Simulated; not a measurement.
# NaP (P2_12_12_1): V_P (site 2), q = −1, part 2 of 2

One charge state (−1) of a vacancy in NaP (P2_12_12_1), run in a cell of 64 host atoms with 1 P taken out.

Plane-wave PAW DFT, PBEsol; relaxation and single points of a defect supercell at fixed charge in a uniform background.

So far: Starting point; Relaxing the atoms, PBEsol.

**3. Single point on the relaxed structure**

Level of this step: plane-wave PAW DFT, PBEsol; single point of a charged defect supercell on the structure relaxed with PBEsol.

This run also reports how far each state near the gap is spread.

qm1.point/input.yaml

```yaml
crystal:
  checkpoint: "../qm1.relax.run"
  host: checkpoint
total_charge: -1
basis:
  ecutwfc: 420
  xc_grid: 2
hamiltonian:
  xc: pbesol
kpoints:
  mp_grid: { grid: [1, 1, 1] }
scf:
  occupations: { method: fixed }
  max_iter: 100
output:
  forces: true
  eigenvalues: true
  charged_corrections:
    epsilon: [10.88, 7.25, 7.2]
    static_epsilon: [16.23, 16.62, 12.17]
    defect_position: [0.46861, 0.48174, 0.33376]
  eigenstates: { localisation: true }
  populations: true
  band_densities: [{ bands: [v1, v1] }, { bands: [c1, c1] }]
  write_density: true
  write_potential: true
  volumetric_format: npy
checkpoint:
  read: "../qm1.relax.run"
  write: "../qm1.point.run"
  compress: false
  write_wavefunctions: false
  write_every: 100000
```

On the command line:

```console
dft run input.yaml --threads 4 --pin off --max-ram 6594MiB --backend cpu --events-out ev --progress --plain --runs-dir out
```

Numbers of over 12 decimals in the logs are rounded to 6 here.

The program printed:

```text
[...]
crystal.checkpoint: the structure is that of <dir>, a `relax` run, at its step 7: its result, under pbesol at a charge of -1 e; 63 atoms read, 0 with a starting moment; crystal.structure_sha256 for this input is
[...]
Crystal: 63 atoms, lattice volume = 1350.513 Å³
Basis set: ecut = 420 eV, 26439 PW (Γ), exchange–correlation on 180×180×180 points (8 copies of the dense FFT grid, shifted against one another)
Bands: 285, of which v1, the nominal top of the filled ones, is band 222 counted from 1 (221 counted from 0)
Symmetry: 1 space group operations
[...]
k-points: 1
[...]
Stability of the state it starts from, as read at its close in the unpolarized treatment: not read negative (Ritz values of 1 − χ₀K, real part plus size of imaginary part, from 1.0 to 1.2, by its mixing steps under no symmetry)
[...]
SCF iter   1: F=—  HF=-70187.136779 eV  |F-HF|=—  |Δ(HF+E_count)|=         —  Δρ=4.92e-7  dr2=6.50e-9  ethr=4.63e-12  ⟨swp⟩=3.0  Hψ=690  notcnv=0
[...]
SCF iter   2: F=-70187.136779 eV  HF=-70187.136779 eV  |F-HF|=9.90e-10  |Δ(HF+E_count)|=  9.90e-10  Δρ=2.92e-7  dr2=1.82e-9  ethr=1.47e-12  ⟨swp⟩=8.0  Hψ=1229  notcnv=0
SCF 1 converged in 2 iterations: F = -70187.136779 eV  dr2 = 1.82e-9
[...]
SCF converged after 2 iterations
Free energy (F): -70187.136779 eV
[...]
Internal energy: -70187.136779 eV  (E = F + TS)
E sigma→0 (E₀):  -70187.136779 eV
Fermi energy:    5.168053 eV
[...]
--- Forces (eV/Å), atoms counted from 1 ---
  atom   1  Na    -0.00103643     0.00145615    -0.00015891
  atom   2  Na     0.00112786    -0.00029245     0.00191946
  atom   3  Na    -0.00369330    -0.00078330     0.00168695
  atom   4  Na     0.00206589     0.00097730     0.00067706
  atom   5  Na    -0.00136698     0.00101913    -0.00218959
  [... 3 atoms left out ...]
  atom   9  Na     0.00143810    -0.00323834     0.00064006
  [... 9 atoms left out ...]
  atom  19  Na     0.00167164    -0.00388860     0.00207408
  [... 2 atoms left out ...]
  atom  22  Na     0.00038506    -0.00146289     0.00105174
  [... 1 atom left out ...]
  atom  24  Na     0.00126801    -0.00023531    -0.00116661
  [... 7 atoms left out ...]
  atom  32  Na     0.00049834     0.00038176     0.00036445
  [... 1 atom left out ...]
  atom  34  P     -0.00244596     0.00170858     0.00126833
  [... 2 atoms left out ...]
  atom  37  P      0.00805183     0.00303142     0.00256531
  [... 26 atoms left out ...]
  max |Σ_I F_I| component: 1.14e-5 eV/Å
[...]
F Makov-Payne    = n/a  (the rows are of the electrons' constant alone; dft place-levels tells what screens the charge)
[...]
--- Band table (eV) ---
[...]
--- Löwdin populations: 63 sites ---
  site symbol       q [e]
     0     Na      8.3908
     1     Na      8.3947
     2     Na      8.4283
     3     Na      8.4282
     4     Na      8.3798
  [... 3 atoms left out ...]
     8     Na      8.3883
  [... 9 atoms left out ...]
    18     Na      8.3831
  [... 2 atoms left out ...]
    21     Na      8.3913
  [... 1 atom left out ...]
    23     Na      8.3813
  [... 7 atoms left out ...]
    31     Na      8.3676
  [... 1 atom left out ...]
    33      P      6.0012
  [... 2 atoms left out ...]
    36      P      6.0043
  [... 26 atoms left out ...]
  spilling = 0.006988 (of n_electrons = 444.000000)
--- Band densities, each state counted as filled ---
  window                                       electrons  max residual (eV)  cut levels
  bands: [v1, v1]                               2.000000             2.6e-9           0
  bands: [c1, c1]                               2.000000             3.1e-4           0
```

The job ended after 7.8 s (4 threads of Arm Neoverse V2, shared host; peak memory 1.5 GiB; 29 s of CPU time).

States next to the filling edge at the first k-point, on the run's own zero (eigenstates.tsv). The participation number counts the atoms that a state is spread over, of 63; bands count from 0.

```csv
spin,band,energy (eV),occupation,participation,largest share on,share
both,216,4.159,2.00,25.8,P60,0.10
both,217,4.245,2.00,29.1,P49,0.10
both,218,4.285,2.00,32.1,P34,0.10
both,219,4.577,2.00,20.8,P37,0.13
both,220,4.668,2.00,31.0,P34,0.10
both,221,5.168,2.00,11.3,P34,0.19
both,222,5.788,0.00,53.9,P62,0.03
both,223,6.171,0.00,40.6,Na32,0.06
both,224,6.253,0.00,48.4,Na11,0.04
both,225,6.323,0.00,47.0,Na32,0.04
both,226,6.435,0.00,40.5,P36,0.05
```

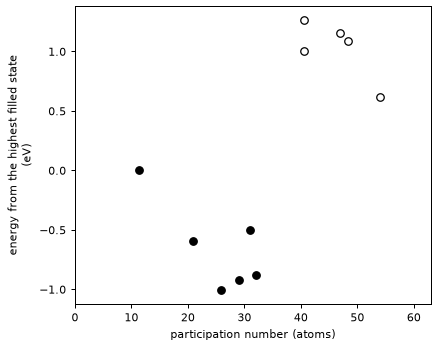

States next to the filling edge at the first k-point: energy against spread. Filled marks are occupied, open marks empty.

Under PBEsol at the zone centre alone, the highest filled state is spread over 11 of 63 atoms, and the lowest empty one, 0.62 eV above it, is spread over 54 of 63 atoms.

Löwdin populations of the atoms near the centre, and their excess over far atoms of the same element, which can also hold differences between inequivalent host sites (the log counts sites from 0):

```csv
atom,distance from the centre (Å),electrons,excess
P37,2.35,6.004,0.470
Na19,2.45,8.383,-0.007
P34,2.45,6.001,0.467
Na22,2.79,8.391,0.001
Na3,3.03,8.428,0.038
Na4,3.07,8.428,0.038
Na32,3.13,8.368,-0.023
Na5,3.32,8.380,-0.010
```

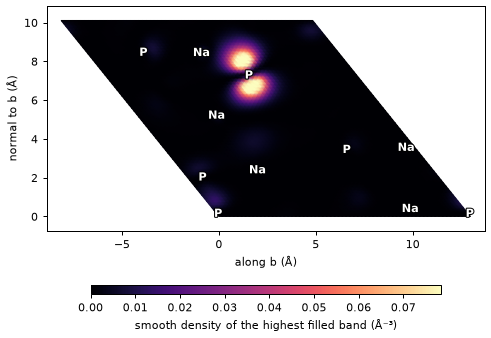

Smooth density of the highest filled band in the bc plane at fractional x = 0.469, through the centre, with atoms of Na and P within 0.45 Å of it.

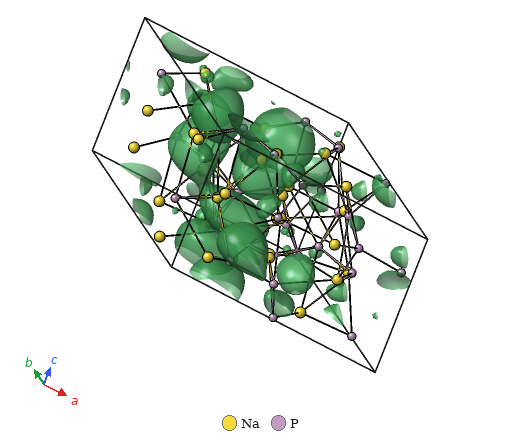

Surface of smooth density of the highest filled band = 0.004 Å⁻³, which holds about 70 % of the integral of its size.

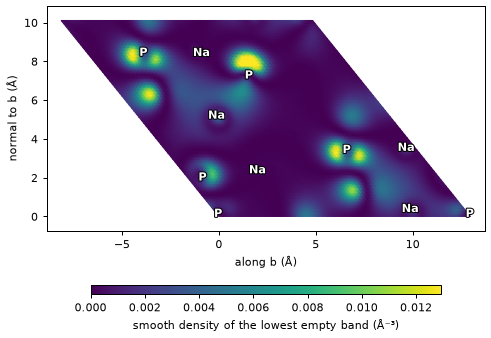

Smooth density of the lowest empty band in the bc plane at fractional x = 0.469, through the centre, with atoms of Na and P within 0.45 Å of it.

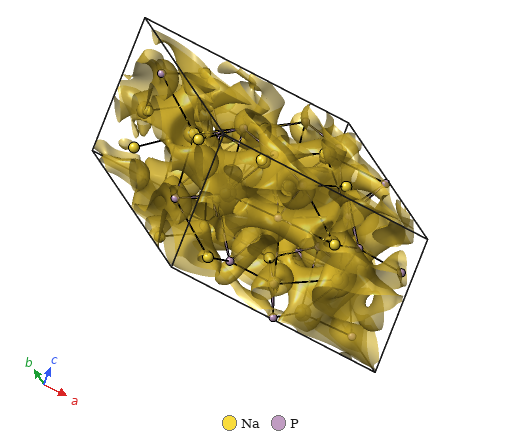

Surface of smooth density of the lowest empty band = 0.0018 Å⁻³, which holds about 70 % of the integral of its size.

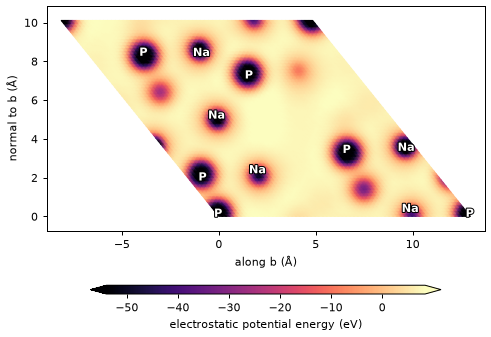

Electrostatic potential energy in the bc plane at fractional x = 0.469, through the centre, with atoms of Na and P within 0.45 Å of it. With pseudopotentials it is smooth inside the atoms' cores, unlike the true potential.

**4. A run that was set up wrongly**

The same state is set up once more, with less care.

qm1.try0/input.yaml

```yaml
crystal:
  lattice:
    - [-5.604331, 5.98992854, 10.05757802]
    - [5.604331, -5.98992854, 10.05757802]
    - [5.604331, 5.98992854, -10.05757802]
  atoms:
    - { symbol: Na, position: [0.02329762, 0.27438304, 0.58167306] }
    - { symbol: Na, position: [0.02802239, 0.7737443, 0.08630091] }
    - { symbol: Na, position: [0.50659525, 0.28344133, 0.06583525] }
    - { symbol: Na, position: [0.53812272, 0.78518521, 0.62284903] }
    - { symbol: Na, position: [0.22442808, 0.33254965, 0.2523266] }
[... 3 atom lines left out ...]
    - { symbol: Na, position: [0.28413141, 0.46241032, 0.97496005] }
[... 9 atom lines left out ...]
    - { symbol: Na, position: [0.49680028, 0.29566995, 0.34456252] }
[... 2 atom lines left out ...]
    - { symbol: Na, position: [0.25024926, 0.58676854, 0.26435521] }
[... 1 atom line left out ...]
    - { symbol: Na, position: [0.72644561, 0.59637803, 0.75032822] }
[... 7 atom lines left out ...]
    - { symbol: Na, position: [0.6621935, 0.65889494, 0.39755594] }
[... 1 atom line left out ...]
    - { symbol: P, position: [0.45333581, 0.55409896, 0.54932491] }
[... 2 atom lines left out ...]
    - { symbol: P, position: [0.28794995, 0.31734073, 0.0645037] }
[... 14 atom lines left out ...]
    - { symbol: P, position: [0.26558481, 0.11394366, -0.0030668] }
    - { symbol: P, position: [0.2753072, 0.62594592, 0.52306723] }
[... 9 atom lines left out ...]
    - { symbol: P, position: [0.89412601, 0.63429069, 0.41256811] }
  host:
    repeats: [1, 1, 1]
    atoms:
      - { symbol: Na, position: [0.02462326, 0.2807292, 0.58828732] }
      - { symbol: Na, position: [0.02462326, 0.7807292, 0.08828732] }
      # ... 62 more atoms of the perfect host
total_charge: -1
basis:
  ecutwfc: 420
  xc_grid: 2
hamiltonian:
  xc: pbe96
kpoints:
  mp_grid: { grid: [1, 1, 1] }
scf:
  occupations: { method: fixed }
  max_iter: 80
output:
  forces: true
  eigenvalues: true
  charged_corrections:
    epsilon: [10.88, 7.25, 7.2]
    static_epsilon: [16.23, 16.62, 12.17]
    defect_position: [0.46861, 0.48174, 0.33376]
```

The program printed:

```text
Error: YAML parse error: error: line 142 column 7: hamiltonian.xc: unknown variant `pbe96`, expected one of `lda`, `lda-pw`, `pw92`, `pbe`, `pbesol`, `rpbe`, `revpbe`, `blyp`, `pbe0`, `revpbe0`, `b3lyp`, `b3lyp5`, `hse06`, `wpbeh`, `hiss`, `lc_wpbe`, [...]
   --> <input>:142:7
    |
140 |   xc_grid: 2
141 | hamiltonian:
142 |   xc: pbe96
    |       ^ hamiltonian.xc: unknown variant `pbe96`, expected one of `lda`, `lda-pw`, `pw92`, `pbe`, `pbesol`, `rpbe`, `revpbe`, `blyp`, `pbe0`, `revpbe0`, `b3lyp`, `b3lyp5`, `hse06`, `wpbeh`, `hiss`, `lc_wpbe`, `cam_b3lyp`, `hf`, `r2scan`, `r2scanh`, [...]
143 | kpoints:
144 |   mp_grid: { grid: [1, 1, 1] }
    |
```

Run time: 0.01 s. Hardware: 4 threads; peak memory 0.13 GiB.

The input was rejected at the start.

The program's message: “Error: YAML parse error: error: line 142 column 7: hamiltonian.xc: unknown variant `pbe96`, expected one of `lda`, `lda-pw`, `pw92`, `pbe`, `pbesol`, `rpbe`, `revpbe`, `blyp`, `pbe0`, `revpbe0`, `b3ly …”

The fault put into the input: an unknown functional.

What was changed: hamiltonian.xc = "pbe96" (was "pbesol").

**5. Summary of results**

```json
{
 "charge": "−1",
 "total moment": "none, the run has no spin polarisation",
 "energy gained in the first finished relaxation of this state as set up": "0.59 eV, from the randomly displaced start",
 "largest displacement from the ideal sites": "0.53 Å",
 "atoms nearest to the centre": "P 2.35, Na 2.45, P 2.45, Na 2.79, Na 3.03, Na 3.07 Å",
 "highest filled state at the first k-point": "spread over 11 of 63 atoms",
 "lowest empty state at the first k-point": "0.62 eV above it, spread over 54 of 63 atoms"
}
```

**Reading.** At charge −1 the cell relaxes by 0.59 eV from its start (a figure that depends in part on that start) in its first finished relaxation; after the last one (PBEsol) atoms stand up to 0.53 Å from the ideal sites; at the first k-point the highest filled state is spread over 11 of 63 atoms and the lowest empty one lies 0.62 eV above it. The energy fell by 0.593 eV from the randomly displaced start; against the sites as typed, Na19 ends farthest off, by 0.53 Å, once the mean shift is taken out. Filled and empty levels lie under 1 eV apart, and no spin-polarised run was made, so a triplet could lie lower. Keep in mind: sampling at the zone centre alone can move energies of charged and open-shell states by tenths of an eV or more in cells of this size; PBEsol makes the gap too small and tends to spread out bound carriers.

[Logs are printed without paths, hosts, clocks, repeated set-up lines and the standing remarks that a program may print on its own settings, such as how far it seeks lower states.]

[Hosts, paths, dates, database ids (printed as entryN), source tags and the programs' standing remarks are cut or masked in the printed files.]

[A defect's name tells the site on which it was built; relaxed atoms can leave that site.]

[For some hosts the program warned that the k-mesh of the response run may be too coarse for force constants and the static dielectric constant; such warnings are not shown here.]
